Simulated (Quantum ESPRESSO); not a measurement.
# Angle-resolved view of bilayer T-SnS2, part 8 of 12

Wanted: the bands by layer, the work function or ionisation potential, and valence spectra of bilayer T-SnS2.

Quantum ESPRESSO 7.5; DFT, PBEsol, plane waves, ultrasoft GBRV pseudopotentials, scalar-relativistic (the session's first sound run).

So far. Step 9 (With spin–orbit coupling: planar potential): The two faces' values are one reading in the middle of a slightly sloping vacuum; the faces differ by about 0.06 eV. Step 10 (With spin–orbit coupling): On this path the gap is indirect, 1.34 eV, with the valence top between K and Γ and the conduction bottom at M. The least direct gap is 1.59 eV.

### Step 11. Before relaxation: self-consistent run

This step: DFT, PBEsol, plane waves, ultrasoft GBRV pseudopotentials, scalar-relativistic (Quantum ESPRESSO 7.5).

The unrelaxed cell shows how much of the result comes from relaxation.

Contents of scf.in:

```
&control
  calculation = 'scf'
  prefix = 'pes'
  outdir = './tmp'
  pseudo_dir = './pp'
  tprnfor = .true.
/
&system
  ibrav = 0
  nat = 6
  ntyp = 2
  ecutwfc = 40.0
  ecutrho = 200.0
  occupations = 'smearing'
  nbnd = 34
  smearing = 'fd'
  degauss = 0.00147
/
&electrons
  conv_thr = 6e-09
  mixing_beta = 0.3
  electron_maxstep = 120
  mixing_mode = 'local-TF'
/
ATOMIC_SPECIES
S 32.0600 s_pbesol_v1.4.uspp.F.UPF
Sn 118.7100 sn_pbesol_v1.4.uspp.F.UPF
CELL_PARAMETERS angstrom
 3.675846880 0.000000000 0.000000000
 -1.837923440 3.183376779 0.000000000
 0.000000000 0.000000000 24.091538592
ATOMIC_POSITIONS crystal
S 0.333333333 0.666666667 0.688687380
Sn 0.666666667 0.333333333 0.628049572
S 0.000000000 0.000000000 0.567397315
S 0.666666667 0.333333333 0.432602685
Sn 0.333333333 0.666666667 0.371964877
S 0.000000000 0.000000000 0.311312620
K_POINTS automatic
12 12 1 0 0 0
```

Command:

```sh
> OMP_NUM_THREADS=1 mpirun -n 8 pw.x -nk 8 -in scf.in > scf.out
```

Log:

```text
[banner, memory and clock lines left out]
Program PWSCF v.7.5 starts

          URL

     Message from routine setup:
     using ibrav=0 with symmetry is DISCOURAGED, use correct ibrav instead

     G-vector sticks info

     bravais-lattice index     =            0
     lattice parameter (alat)  =       6.9463  a.u.
     unit-cell volume          =    1902.4208 (a.u.)^3
     number of atoms/cell      =            6
     number of atomic types    =            2
     number of electrons       =        52.00
     number of Kohn-Sham states=           34
     kinetic-energy cutoff     =      40.0000  Ry
     charge density cutoff     =     200.0000  Ry
     scf convergence threshold =      6.0E-09
     mixing beta               =       0.3000
     number of iterations used =            8  local-TF  mixing
     Exchange-correlation= SLA  PW   PSX  PSC
                           (   1   4  10   8   0   0   0)

     celldm(1)=   6.946344  celldm(2)=   0.000000  celldm(3)=   0.000000
     celldm(4)=   0.000000  celldm(5)=   0.000000  celldm(6)=   0.000000

     crystal axes: (cart. coord. in units of alat)
               a(1) = (   1.000000   0.000000   0.000000 )
               a(2) = (  -0.500000   0.866025   0.000000 )
               a(3) = (   0.000000   0.000000   6.554010 )

     reciprocal axes: (cart. coord. in units 2 pi/alat)
               b(1) = (  1.000000  0.577350 -0.000000 )
               b(2) = (  0.000000  1.154701  0.000000 )
               b(3) = (  0.000000 -0.000000  0.152578 )

     PseudoPot. # 1 for S  read from file:
     ./pp/s_pbesol_v1.4.uspp.F.UPF
     Pseudo is Ultrasoft + core correction, Zval =  6.0
     Generated by new atomic code, or converted to UPF format
     Using radial grid of  907 points,  6 beta functions with:
                l(1) =   0
                l(2) =   0
                l(3) =   1
                l(4) =   1
                l(5) =   2
                l(6) =   2
     Q(r) pseudized with  8 coefficients,  rinner =    1.300   1.300   1.300
                                                       1.300   1.300

     PseudoPot. # 2 for Sn read from file:
     ./pp/sn_pbesol_v1.4.uspp.F.UPF
     Pseudo is Ultrasoft + core correction, Zval = 14.0
     Generated by new atomic code, or converted to UPF format
     Using radial grid of  891 points,  6 beta functions with:
                l(1) =   0
                l(2) =   0
                l(3) =   1
                l(4) =   1
                l(5) =   2
                l(6) =   2
     Q(r) pseudized with  8 coefficients,  rinner =    1.350   1.350   1.350
                                                       1.350   1.350

     atomic species   valence    mass     pseudopotential
     S                 6.00    32.06000     S ( 1.00)
     Sn               14.00   118.71000     Sn( 1.00)

      6 Sym. Ops. (no inversion) found

   Cartesian axes

     site n.     atom                  positions (alat units)
         1        S      tau(   1) = (  -0.0000000   0.5773503   4.5136642  )
         2        Sn     tau(   2) = (   0.5000000   0.2886751   4.1162434  )
         3        S      tau(   3) = (   0.0000000   0.0000000   3.7187279  )
         4        S      tau(   4) = (   0.5000000   0.2886751   2.8352825  )
         5        Sn     tau(   5) = (  -0.0000000   0.5773503   2.4378617  )
         6        S      tau(   6) = (   0.0000000   0.0000000   2.0403461  )

     number of k points=    19  Fermi-Dirac smearing, width (Ry)=  0.0015
                       cart. coord. in units 2pi/alat
        k(    1) = (   0.0000000   0.0000000   0.0000000), wk =   0.0138889
        k(    2) = (   0.0000000   0.0962250   0.0000000), wk =   0.0833333
        k(    3) = (   0.0000000   0.1924501   0.0000000), wk =   0.0833333
        k(    4) = (   0.0000000   0.2886751   0.0000000), wk =   0.0833333
        k(    5) = (   0.0000000   0.3849002   0.0000000), wk =   0.0833333
        k(    6) = (   0.0000000   0.4811252   0.0000000), wk =   0.0833333
        k(    7) = (   0.0000000  -0.5773503   0.0000000), wk =   0.0416667
        k(    8) = (   0.0833333   0.1443376   0.0000000), wk =   0.0833333
        k(    9) = (   0.0833333   0.2405626   0.0000000), wk =   0.1666667
        k(   10) = (   0.0833333   0.3367877   0.0000000), wk =   0.1666667
        k(   11) = (   0.0833333   0.4330127   0.0000000), wk =   0.1666667
        k(   12) = (   0.0833333   0.5292377   0.0000000), wk =   0.1666667
        k(   13) = (   0.1666667   0.2886751   0.0000000), wk =   0.0833333
        k(   14) = (   0.1666667   0.3849002   0.0000000), wk =   0.1666667
        k(   15) = (   0.1666667   0.4811252   0.0000000), wk =   0.1666667
        k(   16) = (   0.1666667   0.5773503   0.0000000), wk =   0.0833333
        k(   17) = (   0.2500000   0.4330127   0.0000000), wk =   0.0833333
        k(   18) = (   0.2500000   0.5292377   0.0000000), wk =   0.1666667
        k(   19) = (   0.3333333   0.5773503   0.0000000), wk =   0.0277778

     Dense  grid:    90913 G-vectors     FFT dimensions: (  32,  32, 216)

     Smooth grid:    64707 G-vectors     FFT dimensions: (  27,  27, 192)

     Initial potential from superposition of free atoms

     starting charge      49.9998, renormalised to      52.0000

     negative rho (up, down):  1.880E-04 0.000E+00
     Starting wfcs are   34 randomized atomic wfcs

     per-process dynamical memory:    94.6 Mb

     Self-consistent Calculation

     iteration #  1     ecut=    40.00 Ry     beta= 0.30
     Davidson diagonalization with overlap
     ethr =  1.00E-02,  avg # of iterations =  3.3

     negative rho (up, down):  1.650E-05 0.000E+00

     total energy              =    -414.27595036 Ry
     estimated scf accuracy    <       1.04333300 Ry

     iteration #  2     ecut=    40.00 Ry     beta= 0.30
     Davidson diagonalization with overlap
     ethr =  2.01E-03,  avg # of iterations =  1.5

     negative rho (up, down):  1.824E-04 0.000E+00

     total energy              =    -413.89539894 Ry
     estimated scf accuracy    <       0.68153729 Ry

     iteration #  3     ecut=    40.00 Ry     beta= 0.30
     Davidson diagonalization with overlap
     ethr =  1.31E-03,  avg # of iterations =  2.0

     negative rho (up, down):  4.705E-04 0.000E+00

     total energy              =    -414.04413731 Ry
     estimated scf accuracy    <       0.02092871 Ry

     iteration #  4     ecut=    40.00 Ry     beta= 0.30
     Davidson diagonalization with overlap
     ethr =  4.02E-05,  avg # of iterations =  9.0

     negative rho (up, down):  3.725E-03 0.000E+00

[...]
ethr =  2.18E-08,  avg # of iterations =  3.4

     negative rho (up, down):  1.084E-04 0.000E+00

     total energy              =    -414.04304857 Ry
     estimated scf accuracy    <       0.00000217 Ry

     iteration # 13     ecut=    40.00 Ry     beta= 0.30
     Davidson diagonalization with overlap
     ethr =  4.18E-09,  avg # of iterations =  2.8

     negative rho (up, down):  7.801E-05 0.000E+00

     total energy              =    -414.04304880 Ry
     estimated scf accuracy    <       0.00000035 Ry

     iteration # 14     ecut=    40.00 Ry     beta= 0.30
     Davidson diagonalization with overlap
     ethr =  6.69E-10,  avg # of iterations =  4.5

     negative rho (up, down):  6.373E-05 0.000E+00

     total energy              =    -414.04304892 Ry
     estimated scf accuracy    <       0.00000005 Ry

     iteration # 15     ecut=    40.00 Ry     beta= 0.30
     Davidson diagonalization with overlap
     ethr =  1.01E-10,  avg # of iterations =  3.2

     negative rho (up, down):  5.571E-05 0.000E+00

     total energy              =    -414.04304887 Ry
     estimated scf accuracy    <       0.00000007 Ry

     iteration # 16     ecut=    40.00 Ry     beta= 0.30
     Davidson diagonalization with overlap
     ethr =  1.01E-10,  avg # of iterations =  2.0

     negative rho (up, down):  5.397E-05 0.000E+00

     total energy              =    -414.04304888 Ry
     estimated scf accuracy    <       0.00000002 Ry

     iteration # 17     ecut=    40.00 Ry     beta= 0.30
     Davidson diagonalization with overlap
     ethr =  3.04E-11,  avg # of iterations =  2.0

     negative rho (up, down):  4.580E-05 0.000E+00

     total energy              =    -414.04304890 Ry
     estimated scf accuracy    <       0.00000001 Ry

     iteration # 18     ecut=    40.00 Ry     beta= 0.30
     Davidson diagonalization with overlap
     ethr =  2.72E-11,  avg # of iterations =  2.0

     negative rho (up, down):  4.314E-05 0.000E+00

     total energy              =    -414.04304888 Ry
     estimated scf accuracy    <       0.00000002 Ry

     iteration # 19     ecut=    40.00 Ry     beta= 0.30
     Davidson diagonalization with overlap
     ethr =  2.72E-11,  avg # of iterations =  2.0

     negative rho (up, down):  4.472E-05 0.000E+00

     total energy              =    -414.04304889 Ry
     estimated scf accuracy    <          6.9E-09 Ry

     iteration # 20     ecut=    40.00 Ry     beta= 0.30
     Davidson diagonalization with overlap
     ethr =  1.34E-11,  avg # of iterations =  2.0

     negative rho (up, down):  4.473E-05 0.000E+00

     total energy              =    -414.04304889 Ry
     estimated scf accuracy    <          6.5E-09 Ry

     iteration # 21     ecut=    40.00 Ry     beta= 0.30
     Davidson diagonalization with overlap
     ethr =  1.25E-11,  avg # of iterations =  2.0

     negative rho (up, down):  5.168E-05 0.000E+00

     End of self-consistent calculation

          k = 0.0000 0.0000 0.0000 (  8005 PWs)   bands (ev):

   -21.1949 -21.1949 -21.1895 -21.1895 -21.1547 -21.1492 -21.1278 -21.1278
   -21.1222 -21.1222 -13.9896 -13.9413 -12.1999 -12.0932  -5.5535  -5.1947
    -1.6311  -1.0410  -1.0410  -1.0087  -1.0087  -0.9112  -0.6519  -0.6519
    -0.6152  -0.6152   1.6755   2.1756   3.1511   3.1917   4.8136   4.8136
     4.8519   4.8519

          k = 0.0000 0.0962 0.0000 (  8054 PWs)   bands (ev):

   -21.1992 -21.1937 -21.1910 -21.1855 -21.1516 -21.1461 -21.1305 -21.1275
   -21.1249 -21.1219 -13.9129 -13.8648 -12.1429 -12.0380  -5.5584  -5.2342
    -1.7584  -1.6078  -1.4751  -1.2817  -1.2456  -0.9877  -0.9095  -0.8115
    -0.5753  -0.5311   2.0482   2.3836   3.5634   3.6001   4.7025   4.7899
     4.9899   5.0313

          k = 0.0000 0.1925 0.0000 (  8044 PWs)   bands (ev):

   -21.2121 -21.2066 -21.1812 -21.1757 -21.1447 -21.1391 -21.1350 -21.1295
   -21.1254 -21.1198 -13.6866 -13.6391 -11.9848 -11.8858  -5.6257  -5.4087
    -2.7582  -2.6064  -1.7178  -1.7041  -1.6770  -1.5862  -1.3625  -0.7920
    -0.5540  -0.4928   2.3786   2.4353   4.0110   4.1678   5.0783   5.2388
     5.4105   5.4649

          k = 0.0000 0.2887 0.0000 (  8086 PWs)   bands (ev):

   -21.2313 -21.2259 -21.1714 -21.1659 -21.1489 -21.1434 -21.1258 -21.1202
   -21.1190 -21.1134 -13.3246 -13.2786 -11.7673 -11.6801  -5.9183  -5.8410
    -3.6732  -3.5133  -2.3375  -2.1586  -2.1221  -2.1154  -1.2611  -0.7676
    -0.6200  -0.5419   1.9805   2.0988   4.2452   4.4934   5.6718   5.8072
     5.8576   5.9128

          k = 0.0000 0.3849 0.0000 (  8126 PWs)   bands (ev):

[...]
5.9890   6.1782

          k = 0.0000 0.4811 0.0000 (  8138 PWs)   bands (ev):

[...]
6.0154   6.1640

          k = 0.0000-0.5774 0.0000 (  8106 PWs)   bands (ev):

[...]
5.9575   6.0090

          k = 0.0833 0.1443 0.0000 (  8079 PWs)   bands (ev):

[...]
5.3747   5.3968

          k = 0.0833 0.2406 0.0000 (  8105 PWs)   bands (ev):

[...]
5.7162   5.8565

          k = 0.0833 0.3368 0.0000 (  8133 PWs)   bands (ev):

[...]
5.8746   6.1150

          k = 0.0833 0.4330 0.0000 (  8146 PWs)   bands (ev):

[...]
6.0193   6.1233

          k = 0.0833 0.5292 0.0000 (  8141 PWs)   bands (ev):

[...]
5.9837   6.0989

          k = 0.1667 0.2887 0.0000 (  8137 PWs)   bands (ev):

[...]
5.8207   6.1110

          k = 0.1667 0.3849 0.0000 (  8163 PWs)   bands (ev):

[...]
6.1659   6.3053

          k = 0.1667 0.4811 0.0000 (  8156 PWs)   bands (ev):

[...]
6.1950   6.3121

          k = 0.1667 0.5774 0.0000 (  8145 PWs)   bands (ev):

[...]
6.0960   6.2750

          k = 0.2500 0.4330 0.0000 (  8165 PWs)   bands (ev):

[...]
6.4536   6.4752

          k = 0.2500 0.5292 0.0000 (  8133 PWs)   bands (ev):

   -21.2372 -21.2317 -21.1984 -21.1929 -21.1394 -21.1339 -21.1168 -21.1113
   -21.1013 -21.0958 -11.8526 -11.8322 -11.4557 -11.4390  -7.4080  -7.3958
    -4.4167  -4.3216  -3.9833  -3.9140  -3.2960  -3.2017  -1.4616  -1.2082
    -0.9605  -0.8653   2.1387   2.1814   5.2423   5.5783   5.7429   6.0081
     6.6703   6.7227

          k = 0.3333 0.5774 0.0000 (  8157 PWs)   bands (ev):

   -21.2184 -21.2183 -21.2129 -21.2128 -21.1258 -21.1258 -21.1203 -21.1203
   -21.1049 -21.0994 -11.5873 -11.5833 -11.5777 -11.5725  -7.5104  -7.5051
    -4.1850  -4.1186  -4.1100  -4.0272  -3.6623  -3.6616  -1.2921  -1.1345
    -1.1165  -0.9417   2.1949   2.2189   5.3978   5.6292   5.6644   6.0521
     7.0326   7.0408

     the Fermi energy is     0.0626 ev

!    total energy              =    -414.04304889 Ry
     estimated scf accuracy    <          2.0E-09 Ry
     smearing contrib. (-TS)   =      -0.00000000 Ry
     internal energy E=F+TS    =    -414.04304889 Ry

     The total energy is F=E-TS. E is the sum of the following terms:
     one-electron contribution =   -1917.51214505 Ry
     hartree contribution      =     975.77097784 Ry
     xc contribution           =    -118.63884988 Ry
     ewald contribution        =     646.33696820 Ry

     convergence has been achieved in  21 iterations

     negative rho (up, down):  5.168E-05 0.000E+00

     Forces acting on atoms (cartesian axes, Ry/au):

     atom    1 type  1   force =     0.00000000    0.00000000    0.00080994
     atom    2 type  2   force =     0.00000000    0.00000000    0.00022111
     atom    3 type  1   force =     0.00000000    0.00000000   -0.00176362
     atom    4 type  1   force =     0.00000000   -0.00000000    0.00206420
     atom    5 type  2   force =     0.00000000    0.00000000   -0.00031305
     atom    6 type  1   force =     0.00000000    0.00000000   -0.00101858

     Total force =     0.003035     Total SCF correction =     0.000107

     XML data file, charge density, pseudopotentials, collected wavefunctions

                                        0.00s GPU  (     230 calls)
```

Run time: 38 s. Hardware: 8 MPI ranks of Arm Neoverse V2, shared host.

This step gave:

```
free energy       : -5633.3427 eV
Fermi energy      : 0.06256 eV
gap on the k-mesh : 1.463 eV
```

Between step 4 and this run (another cell) the value for the gap on the k-mesh moves from 1.35 eV to 1.46 eV.

### Step 12. Before relaxation: planar potential

pp.x writes the bare plus Hartree potential and average.x takes its planar mean, whose flat part in the vacuum is the vacuum level.

Contents of pp.in:

```
&inputpp
  prefix = 'pes'
  outdir = './tmp'
  filplot = 'v.dat'
  plot_num = 11
/
```

Contents of average.in:

```
1
v.dat
1.0
400
3
3.779
```

Command:

```sh
> OMP_NUM_THREADS=1 pp.x -in pp.in > pp.out
> OMP_NUM_THREADS=1 average.x < average.in > average.out
```

Log:

```text
[banner, memory and clock lines left out]
Program POST-PROC v.7.5 starts

          URL

     ./tmp/pes.save/

     IMPORTANT: XC functional enforced from input :
     Exchange-correlation= PBESOL
                           (   1   4  10   8   0   0   0)
     Any further DFT definition will be discarded
     Please, verify this is what you really want

     G-vector sticks info

     negative rho (up, down):  5.168E-05 0.000E+00

     Calling punch_plot, plot_num =  11
     Writing data to file  v.dat
     Message from routine chdens:
     namelist plot not found or invalid, exiting
```

Elapsed: 2 s, on 1 MPI rank.

Numbers from this step:

```yaml
ionisation_potential_upper_face: 6.798 eV
upper_vacuum_level_less_the_lowest_empty_level_kohn_sham_affinity: 5.335 eV
ionisation_potential_lower_face: 6.798 eV
```

The planar mean, electrostatic potential oscillates, so the rows of the table below give means over windows of 2 Å about each position, cut where the curve ends. Its maxima inside the range that stand out by 2 % of the span (Å: eV): 8.1: -4.64, 9.8: -4.66, 12.0: 6.40, 14.3: -4.66, 16.0: -4.65. Its minima: 7.5: -8.59, 9.0: -11.9, 10.4: -8.61, 13.7: -8.62, 15.1: -11.9, 16.6: -8.60.

From the valence-band maximum. Planar mean, electrostatic potential against z; means over each step:

```csv
z (Å),"planar mean, electrostatic potential (eV)"
0,6.80
2,6.80
4,6.80
6,5.50
8,-7.28
10,-6.83
12,5.05
14,-6.24
16,-7.73
18,5.09
20,6.79
22,6.80
24,6.80
```

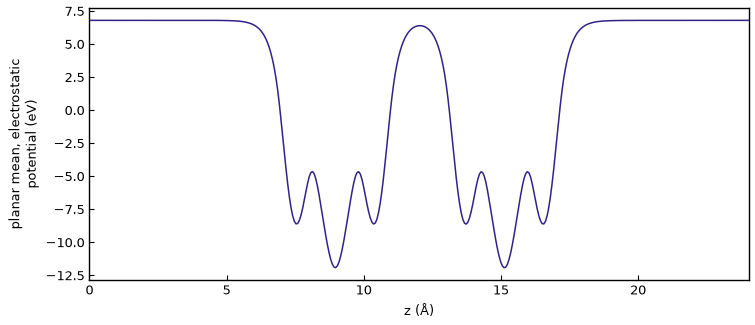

Planar mean, electrostatic potential against z.

[end of part 8 of 12]

[Logs are printed without paths, hosts, clocks, repeated set-up lines and the standing remarks that a program may print on its own settings, such as how far it seeks lower states.]

[Hosts, paths, dates, database ids (printed as entryN), source tags and the programs' standing remarks are cut or masked in the printed files.]

[Maps of the electrostatic potential energy from the unnamed code leave out the sawtooth potential of an applied field or a dipole correction, so their vacuum need not be flat; work functions include it.]
